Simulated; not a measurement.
# CH4BClS: a spread of methods and bases, part 2 of 2

Gaussian basis; the settings change from run to run. Earlier steps stand in the parts before.

## Step 7: r2SCAN50/cc-pVDZ

Options: D4 dispersion, high accuracy.

Contents of in.yaml:

```yaml
crystal:
  periodic: [false, false, false]
  atoms:
    - {symbol: S, position_ang: [0.153113, 1.278833, -1.292031]}
    - {symbol: C, position_ang: [-0.375870, 0.072319, -0.052442]}
    - {symbol: B, position_ang: [0.841189, -0.669070, 0.577484]}
    - {symbol: Cl, position_ang: [0.545530, -1.878022, 1.801449]}
    - {symbol: H, position_ang: [-1.065997, 1.726730, -1.631954]}
    - {symbol: H, position_ang: [-1.044939, -0.675726, -0.492089]}
    - {symbol: H, position_ang: [-0.939008, 0.556795, 0.752910]}
    - {symbol: H, position_ang: [1.978080, -0.468858, 0.280775]}
basis:
  gaussian: {orbitals: cc-pVDZ}
hamiltonian: {xc: {name: r2SCAN50}, dispersion: d4}
accuracy: high
output: {forces: true}
```

On the command line:

```bash
> dft run in.yaml --threads 2 --pin off --events-out ev --progress --plain --max-ram 4352MiB
```

Standard output, shortened:

```text
Functional definition: r2SCAN50
  name "r2SCAN50"
  cite "Bursch, Neugebauer, Ehlert & Grimme, J. Chem. Phys. 156, 134105 (2022) doi:10.1063/5.0086040"
  cite "Furness, Kaplan, Ning, Perdew & Sun, J. Phys. Chem. Lett. 11, 8208 (2020) doi:10.1021/acs.jpclett.0c02405"
  cite "Furness, Kaplan, Ning, Perdew & Sun, J. Phys. Chem. Lett. 11, 9248 (2020) doi:10.1021/acs.jpclett.0c03077"
  parent r2scan
[...]
1984 factors; integrals over basis functions are off by at most 3.7e-9 eV
[...]
mean field -25134.50285624 eV, -923.6759431888 hartree, gradient 2.5e-8 eV, S^2 0.000000; 0 other end points of the search recorded, 0 dependent functions left out
[...]
reference -25134.50285662 eV, -923.6759432030 hartree; 24, 24 occupied and 60, 60 virtual orbitals, 1984 factors
Total energy: -25134.55645492 eV, -923.6779129040 hartree
Atom 0 at     0.153113     1.278833    -1.292031 Å, force    -0.001483    -0.025217     0.025056 eV/Å
Atom 1 at    -0.375870     0.072319    -0.052442 Å, force    -0.008389     0.000708    -0.000766 eV/Å
Atom 2 at     0.841189    -0.669070     0.577484 Å, force    -0.011885     0.116573    -0.114146 eV/Å
Atom 3 at     0.545530    -1.878022     1.801449 Å, force    -0.040740    -0.085586     0.088282 eV/Å
Atom 4 at    -1.065997     1.726730    -1.631954 Å, force     0.006607    -0.003358     0.002829 eV/Å
Atom 5 at    -1.044939    -0.675726    -0.492089 Å, force     0.020617     0.004727     0.016242 eV/Å
Atom 6 at    -0.939008     0.556795     0.752910 Å, force     0.018460    -0.017645    -0.006213 eV/Å
Atom 7 at     1.978080    -0.468858     0.280775 Å, force     0.016812     0.009797    -0.011284 eV/Å
Dipole moment:    -0.316943     0.027138    -0.000163 e Å
```

Run time: 15 s. Hardware: 2 threads of Intel Xeon Platinum 8259CL at 2.50GHz, shared host; peak memory 0.36 GiB.

Largest force 0.164 eV/Å, dipole 1.53 D.

## Step 8: B97/def2-mTZVPP

This run has atoms shaken by 0.08 Å.

Contents of in.yaml:

```yaml
crystal:
  periodic: [false, false, false]
  atoms:
    - {symbol: S, position_ang: [0.060386, 1.270818, -1.328121]}
    - {symbol: C, position_ang: [-0.402889, 0.030893, 0.092709]}
    - {symbol: B, position_ang: [0.923163, -0.705982, 0.446915]}
    - {symbol: Cl, position_ang: [0.640368, -1.927630, 1.859645]}
    - {symbol: H, position_ang: [-1.120095, 1.714866, -1.617507]}
    - {symbol: H, position_ang: [-1.124989, -0.640621, -0.472358]}
    - {symbol: H, position_ang: [-0.862517, 0.513287, 0.709765]}
    - {symbol: H, position_ang: [1.942550, -0.385503, 0.312245]}
basis:
  gaussian: {orbitals: def2-mTZVPP}
hamiltonian: {xc: {name: B97}}
output: {forces: true}
```

Launched as before.

Standard output, shortened:

```text
Functional definition: B97
  name "B97"
  cite "Becke, J. Chem. Phys. 107, 8554 (1997) doi:10.1063/1.475007"
[...]
      + integral(e_c_pw_opposite_spin*poly(b97_u_opposite, cos0, cos1, cos2))
1026 factors; integrals over basis functions are off by at most 9.8e-4 eV
[...]
mean field -25133.33086854 eV, -923.6328734352 hartree, gradient 3.5e-5 eV, S^2 0.000000; 0 other end points of the search recorded, 0 dependent functions left out
[...]
reference -25133.33089139 eV, -923.6328742749 hartree; 24, 24 occupied and 88, 88 virtual orbitals, 1026 factors
Total energy: -25133.33089139 eV, -923.6328742749 hartree
Atom 0 at     0.060386     1.270818    -1.328121 Å, force     1.610637    -0.684185     0.844126 eV/Å
Atom 1 at    -0.402889     0.030893     0.092709 Å, force     4.663418    -5.505429   -10.345634 eV/Å
Atom 2 at     0.923163    -0.705982     0.446915 Å, force    -4.250545    -1.319376     3.520273 eV/Å
Atom 3 at     0.640368    -1.927630     1.859645 Å, force     0.494970     0.760109    -1.461990 eV/Å
Atom 4 at    -1.120095     1.714866    -1.617507 Å, force    -1.571503     0.417533    -0.242436 eV/Å
Atom 5 at    -1.124989    -0.640621    -0.472358 Å, force     0.708701     0.334890     1.000218 eV/Å
Atom 6 at    -0.862517     0.513287     0.709765 Å, force    -5.064839     5.374135     7.727070 eV/Å
Atom 7 at     1.942550    -0.385503     0.312245 Å, force     3.409160     0.622324    -1.041627 eV/Å
Dipole moment:    -0.261876     0.033207    -0.084453 e Å
```

Wall time 7 s (2 threads of Intel Xeon Platinum 8259CL at 2.50GHz, shared host); peak memory 0.26 GiB.

Largest force 12.613 eV/Å, dipole 1.33 D.

## Step 9: PBE0/def2-TZVPP

Options: coordinates scaled by 1.12, a point charge of 0.50 e beside it.

Contents of in.yaml:

```yaml
crystal:
  periodic: [false, false, false]
  atoms:
    - {symbol: S, position_ang: [0.171486, 1.432293, -1.447074]}
    - {symbol: C, position_ang: [-0.420974, 0.080997, -0.058735]}
    - {symbol: B, position_ang: [0.942132, -0.749359, 0.646782]}
    - {symbol: Cl, position_ang: [0.610994, -2.103384, 2.017623]}
    - {symbol: H, position_ang: [-1.193916, 1.933937, -1.827789]}
    - {symbol: H, position_ang: [-1.170332, -0.756813, -0.551139]}
    - {symbol: H, position_ang: [-1.051689, 0.623610, 0.843259]}
    - {symbol: H, position_ang: [2.215449, -0.525121, 0.314468]}
basis:
  gaussian: {orbitals: def2-TZVPP, point_charges: [{charge: 0.50, position_ang: [6.121, 0.370, -0.367]}]}
hamiltonian: {xc: {name: PBE0}}
output: {forces: true}
```

The command is unchanged.

Standard output, shortened:

```text
Functional definition: PBE0
  name "PBE0"
  cite "Adamo & Barone, J. Chem. Phys. 110, 6158 (1999) doi:10.1063/1.478522"
  cite "Perdew, Burke & Ernzerhof, Phys. Rev. Lett. 77, 3865 (1996) doi:10.1103/PhysRevLett.77.3865"
  parent pbe
[...]
1225 factors; their error is unknown
[...]
mean field -25126.51305842 eV, -923.3823235349 hartree, gradient 2.4e-5 eV, S^2 0.000000; 0 other end points of the search recorded, 0 dependent functions left out
[...]
reference -25126.51308854 eV, -923.3823246415 hartree; 24, 24 occupied and 178, 178 virtual orbitals, 1225 factors
Total energy: -25126.51308854 eV, -923.3823246415 hartree
Atom 0 at     0.171486     1.432293    -1.447074 Å, force    -3.214188    -0.931851     1.195307 eV/Å
Atom 1 at    -0.420974     0.080997    -0.058735 Å, force    -0.438584    -0.807094     0.835277 eV/Å
Atom 2 at     0.942132    -0.749359     0.646782 Å, force    -0.646670     0.023531     0.026595 eV/Å
Atom 3 at     0.610994    -2.103384     2.017623 Å, force     0.527936     2.317141    -2.339854 eV/Å
Atom 4 at    -1.193916     1.933937    -1.827789 Å, force     2.561424    -1.055519     0.829232 eV/Å
Atom 5 at    -1.170332    -0.756813    -0.551139 Å, force     1.959925     2.218446     1.129891 eV/Å
Atom 6 at    -1.051689     0.623610     0.843259 Å, force     1.659761    -1.261888    -2.384669 eV/Å
Atom 7 at     2.215449    -0.525121     0.314468 Å, force    -2.403807    -0.504159     0.709658 eV/Å
Dipole moment:    -0.380353     0.076404    -0.051522 e Å
```

Wall time 7.5 s (2 threads of Intel Xeon Platinum 8259CL at 2.50GHz, shared host); peak memory 0.47 GiB.

Largest force 3.554 eV/Å, dipole 1.88 D.

## Step 10: B97/pcseg-2

Set apart from the defaults: atoms shaken by 0.08 Å.

Contents of in.yaml:

```yaml
crystal:
  periodic: [false, false, false]
  atoms:
    - {symbol: S, position_ang: [0.021234, 1.313924, -1.171452]}
    - {symbol: C, position_ang: [-0.389446, 0.171124, -0.017842]}
    - {symbol: B, position_ang: [0.985555, -0.723803, 0.566246]}
    - {symbol: Cl, position_ang: [0.570433, -1.812053, 1.810476]}
    - {symbol: H, position_ang: [-0.988630, 1.649684, -1.601300]}
    - {symbol: H, position_ang: [-0.880592, -0.725779, -0.431695]}
    - {symbol: H, position_ang: [-0.985503, 0.416878, 0.753940]}
    - {symbol: H, position_ang: [2.113488, -0.332565, 0.187939]}
basis:
  gaussian: {orbitals: pcseg-2}
hamiltonian: {xc: {name: B97}}
output: {forces: true}
```

Same command.

Standard output, shortened:

```text
Functional definition: B97
  name "B97"
  cite "Becke, J. Chem. Phys. 107, 8554 (1997) doi:10.1063/1.475007"
[...]
      + integral(e_c_pw_opposite_spin*poly(b97_u_opposite, cos0, cos1, cos2))
1086 factors; their error is unknown
[...]
mean field -25134.01022272 eV, -923.6578392408 hartree, gradient 1.5e-5 eV, S^2 0.000000; 0 other end points of the search recorded, 0 dependent functions left out
[...]
reference -25134.01025046 eV, -923.6578402604 hartree; 24, 24 occupied and 160, 160 virtual orbitals, 1086 factors
Total energy: -25134.01025046 eV, -923.6578402604 hartree
Atom 0 at     0.021234     1.313924    -1.171452 Å, force     8.769598     0.140025     0.901217 eV/Å
Atom 1 at    -0.389446     0.171124    -0.017842 Å, force     2.876331    -5.401082    -0.124077 eV/Å
Atom 2 at     0.985555    -0.723803     0.566246 Å, force    -1.024298     3.508584    -1.288641 eV/Å
Atom 3 at     0.570433    -1.812053     1.810476 Å, force     0.291158    -0.899319     0.584158 eV/Å
Atom 4 at    -0.988630     1.649684    -1.601300 Å, force    -7.757635     2.305148    -3.039413 eV/Å
Atom 5 at    -0.880592    -0.725779    -0.431695 Å, force    -0.280581     0.077324    -0.385642 eV/Å
Atom 6 at    -0.985503     0.416878     0.753940 Å, force    -1.890073     1.322822     2.905563 eV/Å
Atom 7 at     2.113488    -0.332565     0.187939 Å, force    -0.984500    -1.053502     0.446836 eV/Å
Dipole moment:    -0.226280    -0.168896     0.078914 e Å
```

It took 10 s on 2 threads of Intel Xeon Platinum 8259CL at 2.50GHz, shared host; peak memory 0.44 GiB.

Largest force 8.817 eV/Å, dipole 1.41 D.

## Step 11: The runs in one table

| level | charge | multiplicity | geometry | functions | energy (eV) | time |
| --- | --- | --- | --- | --- | --- | --- |
| r2SCAN/6-31G | -1 | 2 | relaxed, point charge | 52 | -25136.642 | 7 s |
| RPBE/ANO-RCC-VTZP | 1 | 2 | shaken | 184 | -25194.877 | 19 s |
| wB97/ANO-RCC-VTZP | 0 | 1 | relaxed | 184 | -25207.972 | 22 s |
| SVWN5/def2-SVP | 0 | 1 | scaled | 84 | -25032.393 | 3 s |
| B2GP-PLYP/aug-cc-pVDZ | 0 | 1 | relaxed | 136 | -25125.056 | 18 s |
| r2SCAN50/cc-pVDZ | 0 | 1 | relaxed | 84 | -25134.556 | 15 s |
| B97/def2-mTZVPP | 0 | 1 | shaken | 112 | -25133.331 | 7 s |
| PBE0/def2-TZVPP | 0 | 1 | scaled, point charge | 202 | -25126.513 | 7.5 s |
| B97/pcseg-2 | 0 | 1 | shaken | 184 | -25134.010 | 10 s |

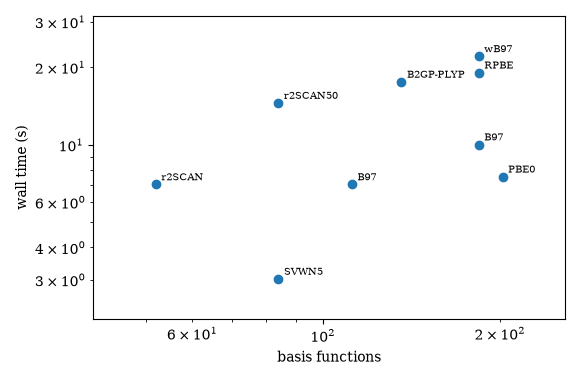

Wall time against the number of basis functions (shared host).

## Step 12: Summary of results

What follows sums up all 2 parts.

| quantity | value |
| --- | --- |
| runs | 9 |
| quickest | SVWN5/def2-SVP, 3 s |
| slowest | wB97/ANO-RCC-VTZP, 22 s |
| spread of total energies, same state and geometry | 82.9 eV |
| dipole, same state and geometry | 1.37 to 1.53 D |

In words: Run time spans a factor of 7, from SVWN5/def2-SVP to wB97/ANO-RCC-VTZP. The jobs differ in tasks and options as well as level. Total energies at one charge and spin differ by 83 eV between levels, so only differences within one level mean anything. Some of these runs are scalar-relativistic and others not, which shifts the totals of all-electron atoms past neon by eV; core potentials, where a basis has them, take the core out of the total altogether. At the PBE0-D4/def2-TZVP geometry and in the same state, runs without warnings or point charges leave forces up to 0.25 eV/Å (wB97/ANO-RCC-VTZP), against 12.6 eV/Å where the atoms were moved.
